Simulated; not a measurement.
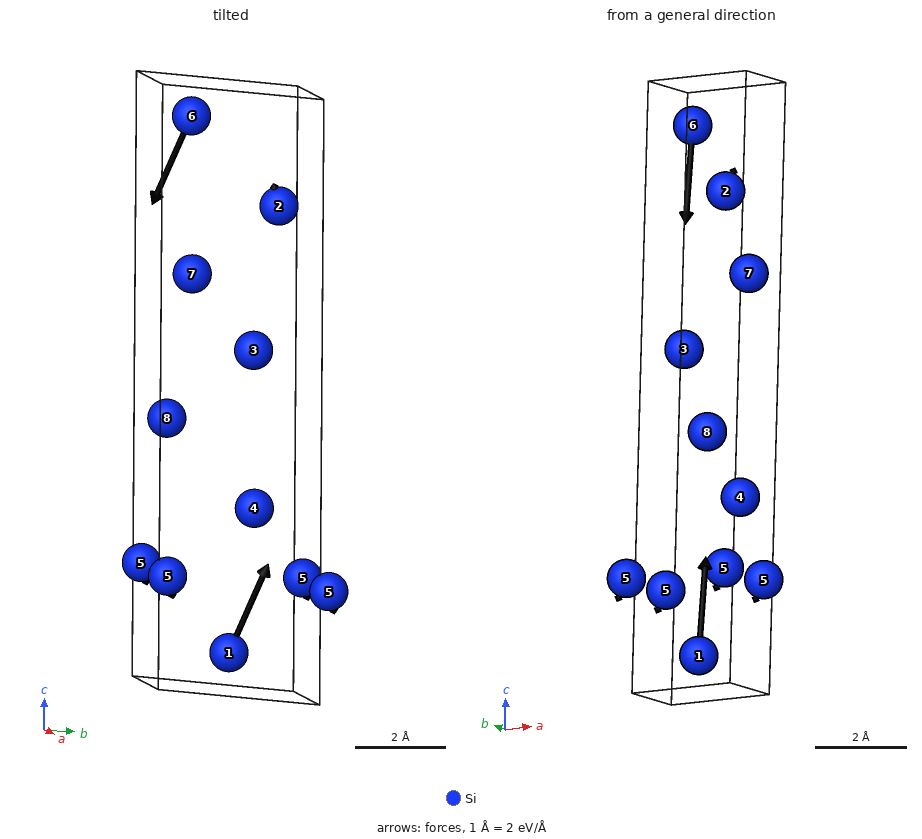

Spheres-only drawing of the structure, looking slightly off an axis and from a general direction. The frame is the simulation cell; atoms at its boundary are shown with their periodic copies. The arrows are the computed forces on the atoms.

System: Si. Electronic-structure method: DFT r2SCAN, scalar-relativistic, plane waves, PAW. Parameters: plane waves up to 500 eV, Brillouin-zone sampling on a 24×17×5 mesh, Gaussian smearing of 0.15 eV, no spin polarisation.

Are the atoms in equilibrium?

No. The atoms still feel forces of up to about 3.8 eV/Å, far above a usual threshold of 0.01 to 0.03 eV/Å.

Which atom carries the strongest force?

Si1 and Si6, about 3.8 eV/Å.

The structure comes from a structure listed in the Materials Project. The cell was then strained or its atoms displaced on purpose. The program was used for an electronic-structure calculation on it.

Run time: the r2SCAN single point behind this (8 atoms in its input) took 2.6 min (wall time) on 2 threads of Intel Xeon Platinum 8488C (Sapphire Rapids), with a peak memory of 2.8 GiB. The host was shared, so the time is rough. The program was a development build.
